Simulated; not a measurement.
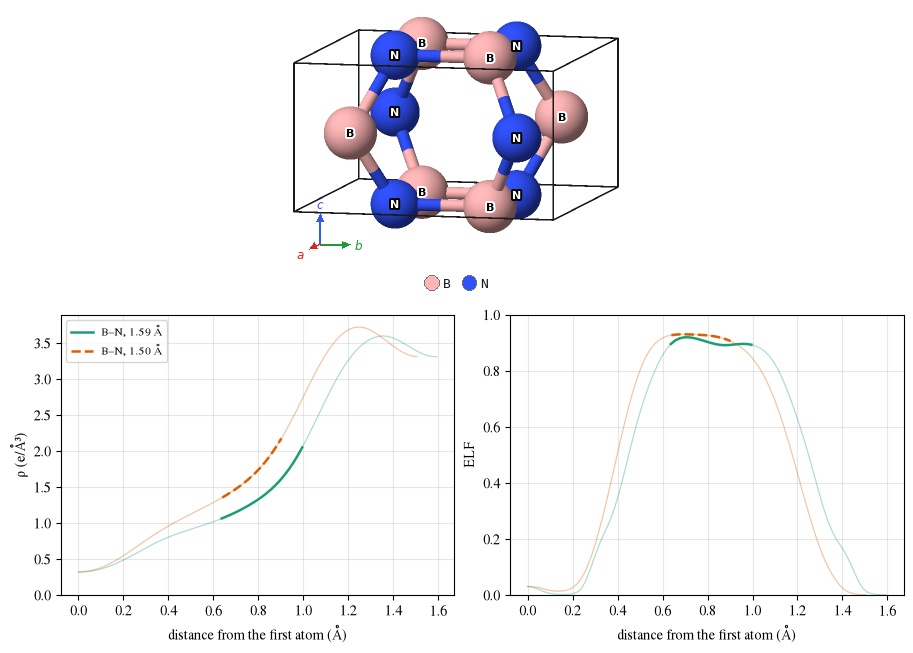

Figure 1: BN. Valence electron density and ELF along straight lines between neighbouring atoms. Thin, pale parts lie inside the atomic spheres. The structure is drawn too.

Space group P4₂/mnm; a point of a scan over the structure, not its minimum; a structure from a database of computed crystals, not necessarily the ambient phase; changed on purpose from its base cell (engineering shear strain xz +0.0000, normal strain along z -0.0275); computed pressure about 12 GPa in this cell; PAW files of the earlier set (soft_1).

All numbers below come from DFT PBEsol, scalar-relativistic, plane waves, PAW.

Core electrons are frozen (PAW), and the valence fields are smoothed inside the atomic spheres.

Compare the contacts.

Answer. B–N (1.59 Å): the density is about 1.3 e/Å³ at the midpoint; the ELF peaks at about 0.90 between the atoms, as expected for a polar covalent bond.
B–N (1.50 Å): ρ at the midpoint is about 1.6 e/Å³; the ELF peaks at about 0.95 between the atoms, as expected for a polar covalent bond.

The PBEsol single point behind this (8 atoms in its input) took 7.2 s of wall time on 2 threads of Arm Neoverse N1, with a peak memory of 0.35 GiB. The command was `dft run input.yaml --threads 2 --pin off --max-ram 4096MiB --backend cpu --events-out ev --progress --plain --runs-dir out`. The host was shared, so the time is rough. The program was a development build.
